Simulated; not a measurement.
# Single-point calculation of CH7AlN2

The run: single-point calculation of CH7AlN2. Method and program: RKS B2PLYP (frozen core)/def2-TZVPP.

The geometry comes from this level: PBE0-D4/def2-TZVP.

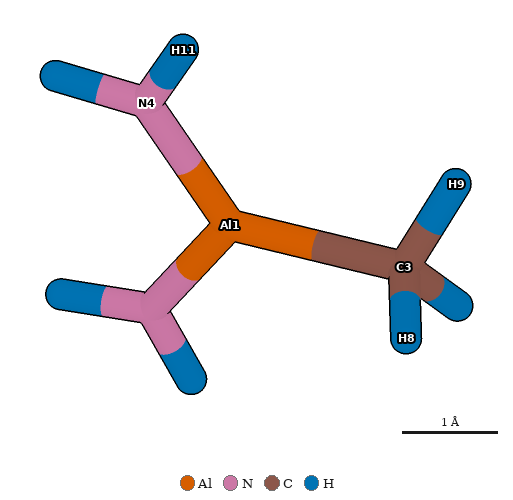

*The input geometry (stick view, seen at a tilt; atoms are numbered from 1 in the order of the input). Sticks mark near contacts.*

Key numbers

```csv
quantity,value
outcome,converged
total energy,−10726.0654 eV
mean-field energy,−10719.9228 eV
SCF solution under orbital rotations,stable
hardware,"4 threads of Arm Neoverse V2, 23 GiB of memory available, shared host"
wall time,2.8 s (CPU time 10 s)
peak memory,0.53 GiB
```

Input
```yaml
crystal:
  periodic: [false, false, false]
  atoms:
    - {symbol: Al, position_ang: [0.274434, -0.238206, -0.348666]}
    - {symbol: N, position_ang: [1.821715, 0.140081, 0.430819]}
    - {symbol: C, position_ang: [-1.040588, -1.368589, 0.540898]}
    - {symbol: N, position_ang: [-0.040987, 0.424584, -1.963006]}
    - {symbol: H, position_ang: [2.561425, 0.699458, 0.039945]}
    - {symbol: H, position_ang: [2.086198, -0.187932, 1.344837]}
    - {symbol: H, position_ang: [-0.968206, -1.297795, 1.629714]}
    - {symbol: H, position_ang: [-0.899894, -2.421617, 0.277496]}
    - {symbol: H, position_ang: [-2.063160, -1.102057, 0.259484]}
    - {symbol: H, position_ang: [0.586657, 0.999130, -2.500447]}
    - {symbol: H, position_ang: [-0.890850, 0.269424, -2.479319]}
basis:
  gaussian: {orbitals: def2-TZVPP}
hamiltonian: {xc: {name: B2PLYP}}
```

Command:
```bash
dft run in.yaml --threads 4 --pin off --events-out ev --progress --plain --max-ram 9574MiB
```

What the program printed
```
Functional definition: B2PLYP
  name "B2PLYP"
  cite "Grimme, J. Chem. Phys. 124, 034108 (2006) doi:10.1063/1.2148954"
  cite "Becke, Phys. Rev. A 38, 3098 (1988) doi:10.1103/PhysRevA.38.3098"
  cite "Lee, Yang & Parr, Phys. Rev. B 37, 785 (1988) doi:10.1103/PhysRevB.37.785"
  parameter a = 0.53
  parameter c = 0.27
  exchange = (1 - a)*b88_x + a*exact_x
  correlation = (1 - c)*lyp_c + c*(mp2_os + mp2_ss)
1353 factors; integrals over basis functions are off by at most 1.2e-3 eV
mean field evaluation 1: about -10707.6020 eV, gradient 8.0e1 eV
mean field evaluation 2: about -10707.6492 eV, gradient 8.0e1 eV
mean field evaluation 4: about -10719.8233 eV, gradient 6.2e0 eV
mean field evaluation 8: about -10719.9224 eV, gradient 2.3e-1 eV
mean field evaluation 16: about -10719.9226 eV, gradient 9.8e-5 eV
mean field -10719.92258537 eV, -393.9498887880 hartree, gradient 2.1e-6 eV, S^2 0.000000; 0 other end points of the search recorded, 0 dependent functions left out
8 core orbitals not correlated: weight in the atoms' cores, before any rotation towards them, 1.000 or more for the frozen orbitals, at most 0.000 for the correlated occupied ones
reference -10719.92275489 eV, -393.9498950176 hartree; 12, 12 occupied and 213, 213 virtual orbitals, 1353 factors
second order -22.75049881 eV of doubles, -0.00000000 eV of singles
Total energy: -10726.06538957 eV, -394.1756326784 hartree
```
